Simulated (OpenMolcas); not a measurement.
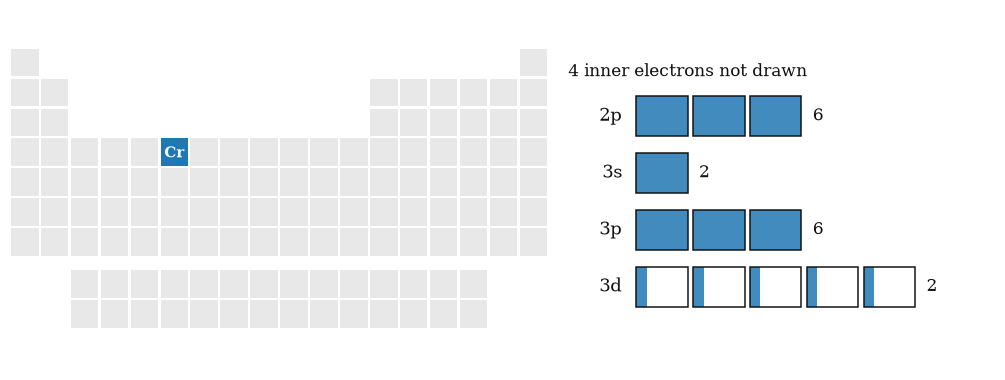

Left, the place of chromium in the periodic table; right, the outer shells of the leading configuration of the lowest level: a box for each of the 2l + 1 orbitals, shaded by the share of the shell that is filled, with the electron count at the right.

## Multiconfigurational calculation for Cr⁴⁺

System: Cr⁴⁺, among 4 point charges of −3 e at 1.85 Å, tetrahedron (Td), whose field is part of the energies.
Method: state-averaged SS-CASPT2, IPEA shift 0.25, imaginary shift 0.1 hartree, closed shells 3s 3p correlated, active space 2 electrons in the shell 3d, basis ANO-RCC-VDZP, DKH2 scalar Hamiltonian, spin-orbit coupling by RASSI with atomic mean-field integrals (OpenMolcas).

Input file:
```
&GATEWAY
Coord
1

Cr 0.0 0.0 0.0
Basis=ANO-RCC-VDZP
Group=NoSym
NoMove
AngMom=0.0 0.0 0.0
AMFI
XField
4 Angstrom 0
1.068098 1.068098 1.068098 -3.000000
1.068098 -1.068098 -1.068098 -3.000000
-1.068098 1.068098 -1.068098 -3.000000
-1.068098 -1.068098 1.068098 -3.000000
&SEWARD
&RASSCF
FileOrb=start.orb
Symmetry=1
Spin=3
nActEl=2 0 0
Inactive=9
Ras2=5
CIRoot=10 10 1
SDav=10
CIMx=300
Iter=120 100
PrWF=0.3
OrbListing=Nothing
MaxOrb=0
>>> COPY $Project.JobIph JOB001
&RASSCF
FileOrb=start.orb
Symmetry=1
Spin=1
nActEl=2 0 0
Inactive=9
Ras2=5
CIRoot=15 15 1
SDav=15
CIMx=300
Iter=120 100
PrWF=0.3
OrbListing=Nothing
MaxOrb=0
>>> COPY $Project.JobIph JOB002
&RASSI
NrOfJobIphs=2 10 15
1 2 3 4 5 6 7 8 9 10
1 2 3 4 5 6 7 8 9 10 11 12 13 14 15
IphNames
JOB001
JOB002
EJob
SpinOrbit
DIPRint=1.0
SOCoupling=1000.0
Subsets=2
Property=9
'ANGMOM' 1 'ANGMOM' 2 'ANGMOM' 3 'MLTPL  1' 1 'MLTPL  1' 2 'MLTPL  1' 3
'AMFI' 1 'AMFI' 2 'AMFI' 3
SOProperty=3
'ANGMOM' 1 'ANGMOM' 2 'ANGMOM' 3
>>> COPY JOB001 $Project.JobIph
&CASPT2
Multistate=10 1 2 3 4 5 6 7 8 9 10
NoMult
Frozen=5
IPEA=0.25
Imaginary=0.1
MaxIter=60
WThr=0.0 0.3 0.05
PrWF=0.5
NoMix
>>> COPY JOB002 $Project.JobIph
&CASPT2
Multistate=15 1 2 3 4 5 6 7 8 9 10 11 12 13 14 15
NoMult
Frozen=5
IPEA=0.25
Imaginary=0.1
MaxIter=60
WThr=0.0 0.3 0.05
PrWF=0.5
NoMix
```

The file start.orb holds starting orbitals from an earlier step. A driver script formed the levels outside the program, from RASSI's spin-orbit matrix and the CASPT2 energies (for multi-state variants, the effective Hamiltonian), averaged over the components of each term or state. The log and the time are those of the CASPT2 step.

Launched with:
```bash
OMP_NUM_THREADS=1 MOLCAS_MEM=1689 MOLCAS_PROJECT=a pymolcas a.inp > a.log  # once for each step of the input, in one work folder
```

Output (extracts):
```
--- CASPT2 ---
Orbital specifications:
      -----------------------

      Symmetry species                           1
                                                 a
      Frozen orbitals                            5
      Inactive orbitals                          4
      Active orbitals                            5
      Secondary orbitals                        20
      Deleted orbitals                           0
      Number of basis functions                 34
Type of calculation                        SS-CASPT2
      Fock operator                              state-specific
      IPEA shift                                 0.25
      Real shift                                 0.00
      Imaginary shift                            0.10
      The input orbitals will be transformed to quasi-canonical
Reference energy:       -1059.7499853567
      E2 (Non-variational):      -0.2278463326
      Shift correction:          -0.0000618888
      E2 (Variational):          -0.2279082214
      Total energy:           -1059.9778935781
      Residual norm:              0.0000000613
      Reference weight:           0.96511
      Contributions to the CASPT2 correlation energy
      Active & Virtual Only:         -0.0032700477
      One Inactive Excited:          -0.0769298354
      Two Inactive Excited:          -0.1476464495
Reference energy:       -1059.7378886006
      E2 (Non-variational):      -0.2308339645
      Shift correction:          -0.0000679673
      E2 (Variational):          -0.2309019318
      Total energy:           -1059.9687905324
      Residual norm:              0.0000006251
      Reference weight:           0.96390
      Contributions to the CASPT2 correlation energy
      Active & Virtual Only:         -0.0036159035
      One Inactive Excited:          -0.0783790098
      Two Inactive Excited:          -0.1488390512
::    CASPT2 Root  1     Total energy:  -1059.97789358
::    CASPT2 Root  2     Total energy:  -1059.96879053
::    CASPT2 Root  3     Total energy:  -1059.97025699
::    CASPT2 Root  4     Total energy:  -1059.96882320
::    CASPT2 Root  5     Total energy:  -1059.95653637
::    CASPT2 Root  6     Total energy:  -1059.95660298
::    CASPT2 Root  7     Total energy:  -1059.95704918
::    CASPT2 Root  8     Total energy:  -1059.89282339
::    CASPT2 Root  9     Total energy:  -1059.89261857
::    CASPT2 Root 10     Total energy:  -1059.89245325
--- CASPT2 ---
Orbital specifications:
      -----------------------

      Symmetry species                           1
                                                 a
      Frozen orbitals                            5
      Inactive orbitals                          4
      Active orbitals                            5
      Secondary orbitals                        20
      Deleted orbitals                           0
      Number of basis functions                 34
Type of calculation                        SS-CASPT2
      Fock operator                              state-specific
      IPEA shift                                 0.25
      Real shift                                 0.00
      Imaginary shift                            0.10
      The input orbitals will be transformed to quasi-canonical
Reference energy:       -1059.6711586675
      E2 (Non-variational):      -0.2422268713
      Shift correction:          -0.0000745222
      E2 (Variational):          -0.2423013935
      Total energy:           -1059.9134600610
      Residual norm:              0.0000003752
      Reference weight:           0.96126
      Contributions to the CASPT2 correlation energy
      Active & Virtual Only:         -0.0081827874
      One Inactive Excited:          -0.0780948748
      Two Inactive Excited:          -0.1559492091
Reference energy:       -1059.6711586675
      E2 (Non-variational):      -0.2421065580
      Shift correction:          -0.0000744405
      E2 (Variational):          -0.2421809985
      Total energy:           -1059.9133396661
      Residual norm:              0.0000003799
      Reference weight:           0.96129
      Contributions to the CASPT2 correlation energy
      Active & Virtual Only:         -0.0081828135
      One Inactive Excited:          -0.0780934656
      Two Inactive Excited:          -0.1558302789
::    CASPT2 Root  1     Total energy:  -1059.91346006
::    CASPT2 Root  2     Total energy:  -1059.91333967
::    CASPT2 Root  3     Total energy:  -1059.90551046
::    CASPT2 Root  4     Total energy:  -1059.90530737
::    CASPT2 Root  5     Total energy:  -1059.90475966
::    CASPT2 Root  6     Total energy:  -1059.87035564
::    CASPT2 Root  7     Total energy:  -1059.86649989
::    CASPT2 Root  8     Total energy:  -1059.86598797
::    CASPT2 Root  9     Total energy:  -1059.86675781
::    CASPT2 Root 10     Total energy:  -1059.85993345
::    CASPT2 Root 11     Total energy:  -1059.85998007
::    CASPT2 Root 12     Total energy:  -1059.85690167
::    CASPT2 Root 13     Total energy:  -1059.85747366
::    CASPT2 Root 14     Total energy:  -1059.85690881
::    CASPT2 Root 15     Total energy:  -1059.72692212
```

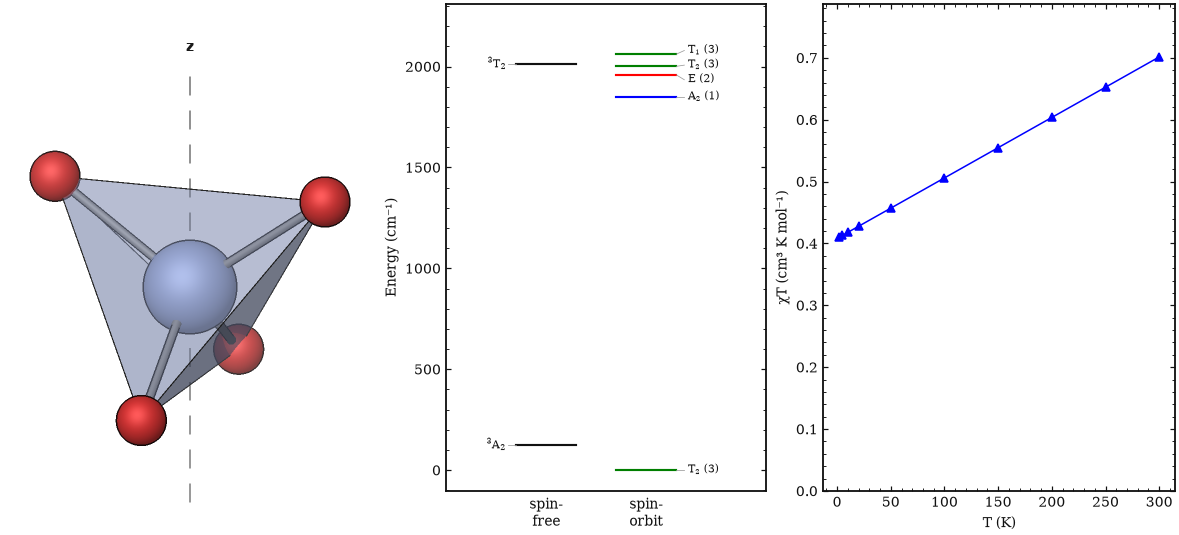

Cr⁴⁺ (3d²) among 4 point charges of −3 e at 1.85 Å, arranged as: tetrahedron (Td), with its levels and susceptibility. Labels give the representation in O, Td, D4 or D3 as the site allows (double group for half-integer spin) where it could be assigned and, in brackets, the degeneracy; spin-free states, where drawn, share the zero of the spin-orbit levels. Powder susceptibility by Van Vleck's formula. The ground level is T₂, 3-fold degenerate, 100 % from states of spin multiplicity 3. The next level lies at 1,850 cm⁻¹ (A₂). The lowest spin-free state is ³A₂, from the free-ion F term; of the same spin there follows at 1,890 cm⁻¹ (³T₂) above it. χT is 0.410 cm³ K mol⁻¹ at 2 K and 0.701 at 300 K, an effective moment of 2.37 μB.

Key numbers:

| quantity | value |
| --- | --- |
| outcome | converged; degenerate states are split by up to 322 cm⁻¹ |
| energy of the lowest spin-free term | −1059.97789 hartree |
| energy of the lowest spin-orbit level | −1059.97847 hartree |
| CASPT2 correlation energy | −0.2279 hartree |
| largest spread among components of a term | 321.9 cm⁻¹ |
| lowest reference weight | 0.953 |
| hardware | 1 thread of Arm Neoverse V1, 24 GiB of memory available, shared host |
| wall time | 2.3 s |

Notes:

The components of ³T2, which symmetry makes degenerate, are split by 322 cm⁻¹ in CASPT2, and those of 5 more by over 50 cm⁻¹. This is an artefact; the levels of such states rest on averages and are uncertain by about as much. To bear in mind: point charges lack covalency, field too small at true ligand charges.
